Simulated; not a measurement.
# The band structure of TiSe₂

A single layer of TiSe₂ with a hexagonal cell, 3.1 Å from its lowest to its highest nuclei; a = 3.540 Å in the plane. The plot shows bands calculated with the PBE functional (a plane-wave cutoff of 420 eV and 9 × 9 × 1 k-points). Zero is the Fermi level.

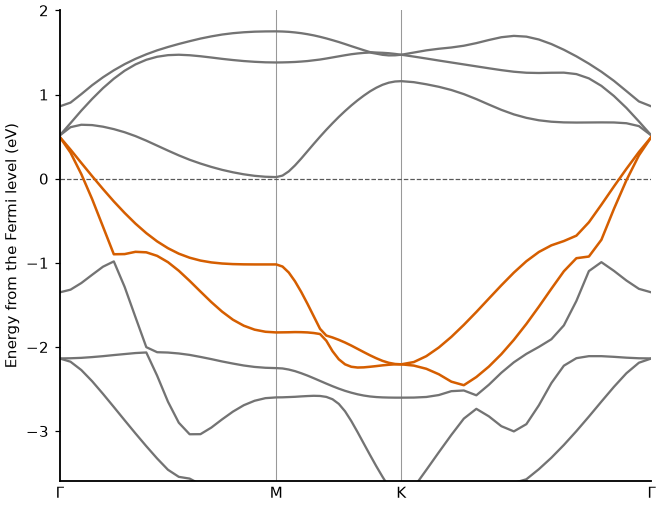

There is no gap: two bands pass through the Fermi level on the path. The lowest of them runs from −2.45 eV between K and Γ (about 25 % of the way from K) to 0.50 eV at Γ. Another, higher up, runs from −2.21 eV at K to 0.50 eV at Γ. Spin–orbit coupling isn't included.

Cost of the run (SCF and bands, PBE, TiSe2, 3 atoms, k-mesh 9×9×1, cutoff 420 eV): 3.6 s of wall time on 4 threads of AMD EPYC 7R13 (Zen 3), shared host.
